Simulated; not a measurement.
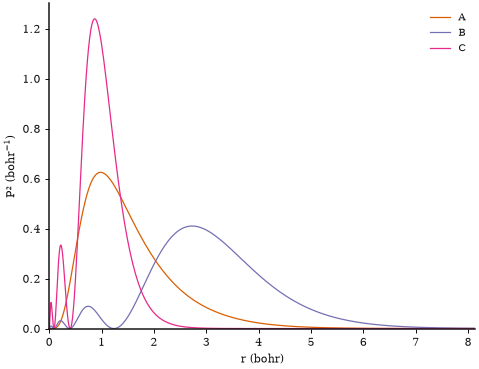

System: the Ti⁺ ion, configuration [Ar] 3d2 4s1 (high spin). All numbers are computed, not measured: scalar-relativistic Kohn-Sham, r2SCAN, spin-polarised, spherical densities, finite nucleus (the in-house radial solver).

The plot shows the radial probability densities P² of 3s up, 3d up and 4s up.

### Which curve belongs to which orbital?

A is 3d up; B is 4s up; C is 3s up. 3s up: outer maximum at 0.869 bohr, ⟨r⟩ = 1.01 bohr, 2 nodes, eigenvalue −73.1 eV; 3d up: outer maximum at 0.982 bohr, ⟨r⟩ = 1.52 bohr, 0 nodes, eigenvalue −12.1 eV; 4s up: outer maximum at 2.73 bohr, ⟨r⟩ = 3.13 bohr, 3 nodes, eigenvalue −11.2 eV.

Cost: the run behind this took 0.2 s on one thread of Arm Neoverse N1. The host was shared, so the time is rough.
